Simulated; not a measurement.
System: Li₃ClO, space group Pm-3m (No. 221).

Input file:
```
crystal:
  lattice:
    - [3.8489580334, 0.0, 0.0]
    - [0.0, 3.8489580334, 0.0]
    - [0.0, 0.0, 3.8489580334]
  atoms:
    - { symbol: Li, position: [0.0, 0.5, 0.5] }
    - { symbol: Li, position: [0.5, 0.0, 0.5] }
    - { symbol: Li, position: [0.5, 0.5, 0.0] }
    - { symbol: Cl, position: [0.0, 0.0, 0.0] }
    - { symbol: O, position: [0.5, 0.5, 0.5] }
kpoints:
  mp_grid: { grid: [6, 6, 6] }
hamiltonian:
  xc: r2scan
scf:
  occupations: { method: fixed }
dielectric: {}
```

Run as:
```bash
dft run input.yaml --threads 4 --pin off --max-ram 5529MiB --backend cpu --events-out ev --progress --plain --runs-dir out
```

How it was computed, with an electronic-structure code: Born effective charges by linear response at the zone centre, in units of the proton charge, Cartesian axes of the given cell; DFT, r2SCAN, plane waves, PAW. Level: r2SCAN, no spin polarisation.

| setting | value |
| --- | --- |
| periodic directions | 3 |
| potentials | PAW |
| wave cutoff | 500 eV |
| k mesh | 6×6×6 |

Predict the mean Born effective charge of each atom. The cases: Li 1; Li 2; Li 3; Cl; O.

The largest in size is that of O, −2.02 e, and the charges add up to 0.00 e. The diagonal components of each atom differ by at most 0.15 e.

```csv
atom,mean Born effective charge (e),Born charge xx (e),Born charge zz (e)
Li 1,1.09,0.994,1.143
Li 2,1.09,1.143,1.143
Li 3,1.09,1.143,0.994
Cl,-1.26,-1.262,-1.262
O,-2.02,-2.018,-2.018
```

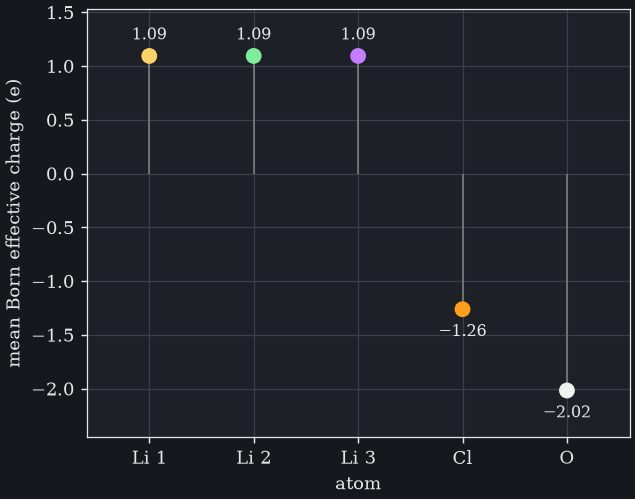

The run behind this (5 atoms in its input) took 19 s on 4 threads of Intel Xeon Platinum 8375C (Ice Lake), with a peak memory of 0.81 GiB. The host was shared, so the time is rough. The program was a development build.
